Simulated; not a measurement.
**MoO+ (doublet): trial inputs and their diagnosis**

2 inputs are run for MoO+ (doublet) as typed; the log has to tell whether the result can be used and what must change.

Computed with an electronic-structure code, Gaussian basis. Level: the settings change from run to run.

13 further runs of the same task are left out: 3 for a known fault of the program, 2 that didn't finish, 8 set aside as unsound or not needed.

## (1) The system

The geometry is a PBE0/def2-TZVP stationary point (not a proven minimum) of the parent state, kept for this charge and spin. No spin-orbit coupling is included. Elements past krypton take def2 core potentials.

2 atoms, charge 1, spin multiplicity 2.

Atoms are counted from 1 here; the program's logs count them from 0.

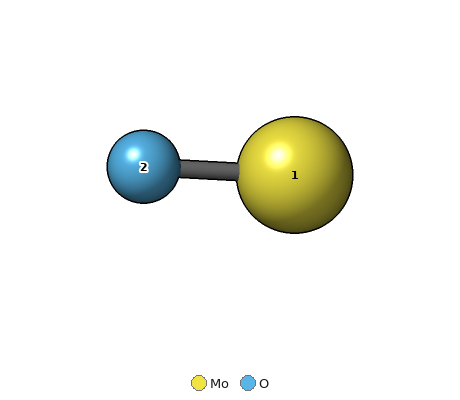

The geometry (molybdenum yellow, oxygen blue); atoms are numbered from 1 in the order of the file.

Geometry (Å):

```xyz
2
charge 1, multiplicity 2
Mo    0.0000    0.0000    0.0000
O     0.0000    0.0000    1.6230
```

## (2) Attempt 1

Contents of in.yaml:

```yaml
crystal:
  periodic: [false, false, false]
  atoms:
    - {symbol: Mo, position_ang: [0.000000, 0.000000, 0.000000]}
    - {symbol: O, position_ang: [0.000000, 0.000000, 1.623000]}
basis:
  gaussian: {orbitals: def2-SVP, point_charges: [{charge: -1.00, position_ang: [4.582, -0.081, -0.218]}]}
total_charge: 1
magnetization: {spin_polarized: false, initial_magnetization: 1}
correlation: {active_space: {window: {electrons: 3, orbitals: 3}, states: [{multiplicity: 2, weights: [1, 1]}], root: 2}}
scf: {omitted_lower_state_checks: [cluster_reference]}
```

Run with:

```console
> dft run in.yaml --threads 1 --pin off --events-out ev --progress --plain --max-ram 2393MiB
```

The program printed:

```text
Error: the active space averages no state 2, counted from zero
```

Wall time 0.03 s (1 thread of Arm Neoverse V1, shared host).

**Diagnosis.** The run was refused. The root asked for lies beyond the states averaged. To mend it, average more states or name a lower root.

## (3) Attempt 2

Contents of in.yaml:

```yaml
crystal:
  periodic: [false, false, false]
  atoms:
    - {symbol: Mo, position_ang: [0.000000, 0.000000, 0.000000]}
    - {symbol: O, position_ang: [0.000000, 0.000000, 1.623000]}
basis:
  gaussian: {orbitals: def2-SVP}
total_charge: 1
magnetization: {spin_polarized: false, initial_magnetization: 1}
correlation: {active_space: {ras: {orbitals: [10, 1, 34], electrons: 22, max_holes: 2, max_particles: 2}, fixed_orbitals: true}}
output: {forces: true}
```

Same command.

The program printed:

```text
Functional definition: HF
  name "HF"
  cite "Fock, Z. Phys. 61, 126 (1930) doi:10.1007/BF01340294"
  parent pbe
  exchange = exact_x
  correlation = 0
457 factors; integrals over basis functions are off by at most 1.2e-3 eV
mean field evaluation 1: about -3843.8315 eV, gradient 8.7e1 eV
mean field evaluation 2: about -3843.9288 eV, gradient 8.7e1 eV
mean field evaluation 4: about -3862.1588 eV, gradient 8.2e0 eV
mean field evaluation 8: about -3862.4835 eV, gradient 1.2e0 eV
mean field evaluation 16: about -3862.4926 eV, gradient 1.6e-6 eV
mean field evaluation 32: about -3863.6889 eV, gradient 2.0e-6 eV
mean field evaluation 64: about -3851.0825 eV, gradient 3.6e1 eV
mean field evaluation 96: about -3862.5944 eV, gradient 6.5e-1 eV
mean field evaluation 128: about -3860.7808 eV, gradient 2.0e1 eV
mean field evaluation 160: about -3862.3600 eV, gradient 1.7e0 eV
mean field evaluation 192: about -3863.4657 eV, gradient 6.8e0 eV
mean field evaluation 224: about -3852.9544 eV, gradient 4.7e1 eV
mean field evaluation 256: about -3863.5455 eV, gradient 4.4e0 eV
mean field evaluation 288: about -3863.6889 eV, gradient 2.0e-6 eV
mean field -3863.68891256 eV, -141.9879486342 hartree, gradient 2.0e-6 eV, S^2 0.750000; 17 other end points of the search recorded, 0 dependent functions left out
reference -3863.68891256 eV, -141.9879486342 hartree; 11, 10 occupied and 34, 35 virtual orbitals, 457 factors
Error: 22 electrons in 45 orbitals form no window around the highest filled level of the reference
```

Wall time 1.9 s (1 thread of Arm Neoverse V1, shared host).

What is wrong: The run stopped with an error. The electron count of the restricted space is wrong. Fix: count the correlated electrons again.

## (4) How the runs ended

```csv
attempt,level,ended,cause,time
1,"CASSCF(3,3)/def2-SVP",refused,the root asked for lies beyond the states averaged,0.03 s
2,CISD/def2-SVP,stopped by an error,the electron count of the restricted space is wrong,1.9 s
```

1 refused, 1 stopped by an error.
